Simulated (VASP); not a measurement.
# Band-edge properties of TlBr, part 6 of 6

Aim: the gap of TlBr, the masses at its band edges and their response to strain. The start is a cell from a database of measured crystal structures.

VASP 6.6.1, plane waves and PAW; the level of theory is named at each step.

So far, least gap on mesh and path (eV): step 3 (bands on a dense mesh) 1.86; step 8 (bands on the mesh of the strain series) 1.86; step 10 (bands of the strained cell, strain hydrostatic -0.5 %) 1.82; step 12 (bands of the strained cell, strain hydrostatic 0.5 %) 1.90; step 14 (bands of the strained cell, strain along x -0.5 %) 1.82.

## (18) Orbitals for bands with HSE06

This step: PBE; plane waves and PAW (Tl_d, Br) (VASP 6.6.1).

The hybrid starts from PBE orbitals, which saves many expensive cycles.

INCAR reads:

```
SYSTEM = TlBr
PREC = Accurate
ENCUT = 400
EDIFF = 1E-05
NELM = 100
ISMEAR = 0
SIGMA = 0.02
LREAL = .FALSE.
ALGO = Normal
GGA = PE
NBANDS = 16
LORBIT = 11
LWAVE = .TRUE.
LCHARG = .FALSE.
KPAR = 4
```

POSCAR reads:

```
TlBr
1.0
    3.9800000000      0.0000000000      0.0000000000
    0.0000000000      3.9800000000      0.0000000000
    0.0000000000      0.0000000000      3.9800000000
Tl Br
1 1
Direct
    0.0000000000      0.0000000000      0.0000000000
    0.5000000000      0.5000000000      0.5000000000
```

KPOINTS reads:

```
Automatic mesh
0
Gamma
4 4 4
0 0 0
```

The projector-augmented-wave data sets are Tl_d and Br (PBE family, release 64).

The run is started by

```console
$ mpirun -np 4 vasp_std
```

Log:

```text
[... set-up lines as in an earlier step ...]
 entering main loop
       N       E                     dE             d eps       ncg     rms          rms(c)
DAV:   1     0.812618449355E+02    0.81262E+02   -0.86680E+03   336   0.879E+02
DAV:   2    -0.323509770049E+01   -0.84497E+02   -0.79381E+02   424   0.204E+02
DAV:   3    -0.578051906760E+01   -0.25454E+01   -0.25419E+01   376   0.323E+01
DAV:   4    -0.579216990799E+01   -0.11651E-01   -0.11650E-01   400   0.274E+00
DAV:   5    -0.579229834291E+01   -0.12843E-03   -0.12843E-03   368   0.261E-01    0.276E+00
DAV:   6    -0.554648535918E+01    0.24581E+00   -0.38191E-01   328   0.314E+00    0.161E+00
DAV:   7    -0.551987367604E+01    0.26612E-01   -0.12250E-01   360   0.156E+00    0.862E-01
DAV:   8    -0.552047355145E+01   -0.59988E-03   -0.15067E-02   376   0.826E-01    0.159E-01
DAV:   9    -0.552028850780E+01    0.18504E-03   -0.10708E-03   360   0.180E-01    0.718E-02
DAV:  10    -0.552041320774E+01   -0.12470E-03   -0.22451E-04   320   0.824E-02    0.172E-02
DAV:  11    -0.552041479822E+01   -0.15905E-05   -0.18382E-05   304   0.311E-02
   1 F= -.55204148E+01 E0= -.55204148E+01  d E =-.352740E-26
 writing wavefunctions
```

Run time: 5.2 s. Hardware: 4 MPI ranks of AMD EPYC 7R43, shared host; peak memory 0.48 GiB.

Parts of OUTCAR (step 18):

```text
   k-points           NKPTS =     10   k-points in BZ     NKDIM =     10   number of bands    NBANDS=     16

   NELECT =      20.0000    total number of electrons

 E-fermi :   2.5359

 k-point     1 :       0.0000    0.0000    0.0000
  band No.  band energies     occupation
    ...
      6      -7.5500      2.00000
      7      -2.2682      2.00000
      8       1.0910      2.00000
      9       1.0910      2.00000
     10       1.0910      2.00000
     11       9.4020      0.00000
     12       9.4020      0.00000
     13       9.6119      0.00000
     14       9.6119      0.00000
     15       9.6119      0.00000
    ...

  Total        0.5096612      0.5096612      0.5096612      0.0000000      0.0000000     -0.0000000
  in kB       12.9521830     12.9521830     12.9521830      0.0000000      0.0000000     -0.0000000
  external PRESSURE =      12.9521830 kB  Pullay stress =       0.0000000 kB

  FREE ENERGIE OF THE ION-ELECTRON SYSTEM (eV)
  ---------------------------------------------------
  free  energy   TOTEN  =        -5.5204147982 eV

  energy  without entropy=       -5.5204147982  energy(sigma->0) =       -5.52041480

[... 7 parts as in an earlier step ...]

[... 10 further parts left out ...]
```

A gap read on the k-mesh alone can miss the band edges.

This step gave:

```yaml
scf_cycles: 11
bands: 16
irreducible_k_points: 10
symmetry_operations: 48
free_energy_toten: -5.520 eV
fermi_energy: 2.536 eV
pressure: 1.295 GPa
conduction_bottom_at_k: 0.5, 0, 0
least_direct_gap_at_k: 0.5, 0, 0
least_direct_gap_on_the_k_mesh: 1.855 eV
```

At this level the gap is 1.85 eV on the k-mesh of the self-consistent run, which can miss the band edges.

## (19) Bands with HSE06

This step: HSE06; plane waves and PAW (Tl_d, Br) (VASP 6.6.1).

A quarter of screened exact exchange corrects much of the semilocal gap error; its cost forces a coarser mesh.

INCAR reads:

```
SYSTEM = TlBr
PREC = Accurate
ENCUT = 400
EDIFF = 1E-06
NELM = 100
ISMEAR = 0
SIGMA = 0.02
LREAL = .FALSE.
ALGO = Normal
LHFCALC = .TRUE.
AEXX = 0.25
GGA = PE
HFSCREEN = 0.2
LASPH = .TRUE.
NBANDS = 16
PRECFOCK = Fast
LORBIT = 11
LWAVE = .FALSE.
LCHARG = .FALSE.
KPAR = 4
ISIF = 2
```

POSCAR is that of step 18.

KPOINTS is that of step 18.

KPOINTS_OPT reads:

```
Line mode
8
Line-mode
Reciprocal
  0.00000000   0.00000000   0.00000000 GAMMA
  0.00000000   0.50000000   0.00000000 X

  0.00000000   0.50000000   0.00000000 X
  0.50000000   0.50000000   0.00000000 M

  0.50000000   0.50000000   0.00000000 M
  0.00000000   0.00000000   0.00000000 GAMMA

  0.00000000   0.00000000   0.00000000 GAMMA
  0.50000000   0.50000000   0.50000000 R

  0.50000000   0.50000000   0.50000000 R
  0.00000000   0.50000000   0.00000000 X

  0.50000000   0.50000000   0.00000000 M
  0.50000000   0.50000000   0.50000000 R
```

The WAVECAR or CHGCAR of an earlier step is read.

The run is started by

```console
$ mpirun -np 4 vasp_std
```

Log:

```text
[banner, memory and clock lines left out]
running    4 mpi-ranks, on    1 nodes
 distrk:  each k-point on    1 cores,    4 groups
 distr:  one band on    1 cores,    1 groups

 POSCAR found type information on POSCAR TlBr
 POSCAR found :  2 types and       2 ions
 LDA part: xc-table for (Slater+PW92), standard interpolation
 found WAVECAR, reading the header
 POSCAR, INCAR and KPOINTS ok, starting setup
 FFT: planning ... GRIDC
 FFT: planning ... GRID_SOFT
 FFT: planning ... GRID
 reading WAVECAR
 the WAVECAR file was read successfully
 initial charge from wavefunction
 entering main loop
       N       E                     dE             d eps       ncg     rms          rms(c)
DAV:   1    -0.659903212325E+01   -0.65990E+01   -0.32487E-01   320   0.423E+00    0.844E-01
DAV:   2    -0.660042719507E+01   -0.13951E-02   -0.27738E-02   344   0.837E-01    0.478E-01
DAV:   3    -0.659888236588E+01    0.15448E-02   -0.28276E-03   384   0.382E-01    0.243E-01
DAV:   4    -0.659863281611E+01    0.24955E-03   -0.64159E-04   344   0.170E-01    0.140E-01
DAV:   5    -0.659857566366E+01    0.57152E-04   -0.79638E-05   368   0.633E-02    0.838E-02
DAV:   6    -0.659855186855E+01    0.23795E-04   -0.11119E-05   344   0.269E-02    0.477E-02
DAV:   7    -0.659854326133E+01    0.86072E-05   -0.42320E-06   360   0.152E-02    0.265E-02
DAV:   8    -0.659854048541E+01    0.27759E-05   -0.15949E-06   336   0.904E-03    0.147E-02
DAV:   9    -0.659853976036E+01    0.72506E-06   -0.57833E-07   184   0.553E-03
   1 F= -.65985398E+01 E0= -.65985398E+01  d E =-.806397E-14
 Start KPOINTS_OPT (optional k-point list driver)
k-point batch [1-10\48]
       N       E                     dE             ncg
DAV:   1    -0.328190327436E+02   -0.26349E+04      320
DAV:   2    -0.117657108880E+04   -0.11438E+04      400
DAV:   3    -0.123525581366E+04   -0.58685E+02      376
DAV:   4    -0.123599479317E+04   -0.73898E+00      440
DAV:   5    -0.123599856063E+04   -0.37675E-02      408
DAV:   6    -0.123599860904E+04   -0.48410E-04      384
DAV:   7    -0.123599861011E+04   -0.10749E-05      352
DAV:   8    -0.123599861016E+04   -0.48766E-07      304
[...]
k-point batch [41-48\48]
       N       E                     dE             ncg
DAV:   1     0.706908708142E+03   -0.50947E+04      272
DAV:   2    -0.124237418728E+03   -0.83115E+03      320
DAV:   3    -0.160271192902E+03   -0.36034E+02      296
DAV:   4    -0.160685546905E+03   -0.41435E+00      328
DAV:   5    -0.160687605402E+03   -0.20585E-02      320
DAV:   6    -0.160687625831E+03   -0.20429E-04      320
DAV:   7    -0.160687626170E+03   -0.33883E-06      232
```

Wall time 6.2 min (4 MPI ranks); peak memory 0.93 GiB; 25 min of CPU time.

OUTCAR, selected parts (step 19):

```text
   k-points           NKPTS =     10   k-points in BZ     NKDIM =     64   number of bands    NBANDS=     16

   NELECT =      20.0000    total number of electrons

  exchange ACFDT corr.  =         0.00000000  see jH, gK, PRB 81, 115126

 E-fermi :   1.9764

 k-point     1 :       0.0000    0.0000    0.0000
  band No.  band energies     occupation
    ...
      6      -9.3990      2.00000
      7      -2.9551      2.00000
      8       0.2670      2.00000
      9       0.2670      2.00000
     10       0.2670      2.00000
     11       9.7284      0.00000
     12       9.7284      0.00000
     13      10.1954      0.00000
     14      10.1954      0.00000
     15      10.1954      0.00000
    ...

  Total        0.3675056      0.3675056      0.3675056      0.0000000      0.0000000     -0.0000000
  in kB        9.3395375      9.3395375      9.3395375      0.0000000      0.0000000     -0.0000000
  external PRESSURE =       9.3395375 kB  Pullay stress =       0.0000000 kB

 POSITION                                       TOTAL-FORCE (eV/Angst)
 -----------------------------------------------------------------------------------
      0.00000      0.00000      0.00000         0.000000      0.000000      0.000000
      1.99000      1.99000      1.99000         0.000000      0.000000      0.000000
 -----------------------------------------------------------------------------------
    total drift:                               -0.000001     -0.000001     -0.000001

  FREE ENERGIE OF THE ION-ELECTRON SYSTEM (eV)
  ---------------------------------------------------
  free  energy   TOTEN  =        -6.5985397604 eV

  energy  without entropy=       -6.5985397604  energy(sigma->0) =       -6.59853976

[... 7 parts as in an earlier step ...]

[... 9 further parts left out ...]
```

The k-mesh is coarse for exact exchange; levels may shift by about 0.1 eV on a finer one. The PAW data sets were made with PBE, which is usual practice but a small mismatch for other functionals.

This step gave:

* SCF cycles: 9
* free energy (TOTEN): -6.599 eV
* Fermi energy: 1.976 eV
* pressure: 0.9340 GPa
* least gap on mesh and path: 2.569 eV
* least direct gap on mesh and path: 2.569 eV
* valence top at k: 0, 0.5, 0
* conduction bottom at k: 0, 0.5, 0
* least direct gap at k: 0, 0.5, 0

Electronic bands along the path, in eV, zero at the valence-band top; v1 is the highest filled band, c1 the lowest empty one:

```tsv
point	v4	v3	v2	v1	c1	c2	c3	c4
Γ	-4.83	-1.61	-1.61	-1.61	7.85	7.85	8.32	8.32
X	-6.01	-1.09	-1.09	0.00	2.57	6.71	6.71	8.91
M	-3.85	-3.34	-3.34	-0.99	5.76	5.76	8.50	8.60
Γ	-4.83	-1.61	-1.61	-1.61	7.85	7.85	8.32	8.32
R	-2.74	-2.31	-2.31	-2.31	2.84	2.84	2.84	14.02
X	-6.01	-1.09	-1.09	0.00	2.57	6.71	6.71	8.91
jump to M	-3.85	-3.34	-3.34	-0.99	5.76	5.76	8.50	8.60
R	-2.74	-2.31	-2.31	-2.31	2.84	2.84	2.84	14.02
```

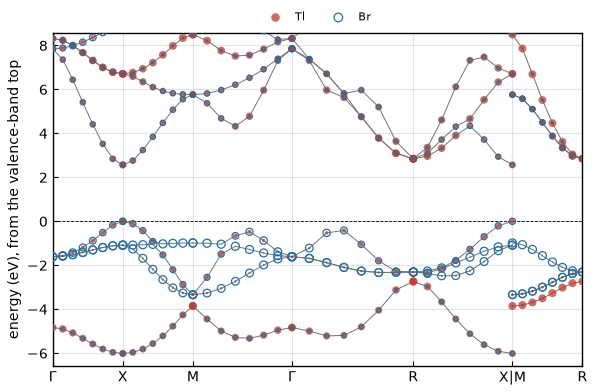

Electronic bands along the path; dots are coloured as in the legend, and their area grows with the weight.

## (20) What came out

| Property | Result |
| --- | --- |
| gap, PBE | 1.86 eV |
| gap with spin-orbit coupling | 1.35 eV |
| gap, HSE06 without spin-orbit coupling | 2.57 eV |
| electron masses, over edge bands and x, y, z, with spin-orbit coupling | 0.30 to 0.30 electron masses |
| hole masses, over edge bands and x, y, z, with spin-orbit coupling | 0.26 to 0.44 electron masses |
| mean electronic dielectric constant | 6.04 |

What this shows: In this Pm-3m structure, which need not be the stable phase, the PBE gap is 1.86 eV and direct. Spin-orbit coupling changes the gap by -0.51 eV. HSE06, on a coarser mesh, gives 2.57 eV, 0.71 eV more. The two step lengths give masses within 1 % of each other, so the edges are near parabolic along x, y and z; other directions were not tested. Stretching all axes by 0.5 % moves the gap by +40 meV. Where a small direct gap sets a mass, a semilocal functional that makes the gap too small makes the mass too light; phonons, excitons and temperature are left out.

[Lines on the potential files, build, host, timing and source positions are cut from VASP's logs without a mark.]

[Logs are printed without paths, hosts, clocks, repeated set-up lines and the standing remarks that a program may print on its own settings, such as how far it seeks lower states.]

[Hosts, paths, dates, database ids (printed as entryN), source tags and the programs' standing remarks are cut or masked in the printed files.]

[In band tables of VASP the shares of atoms and orbitals are scaled to a sum of 1 inside the atoms' spheres.]
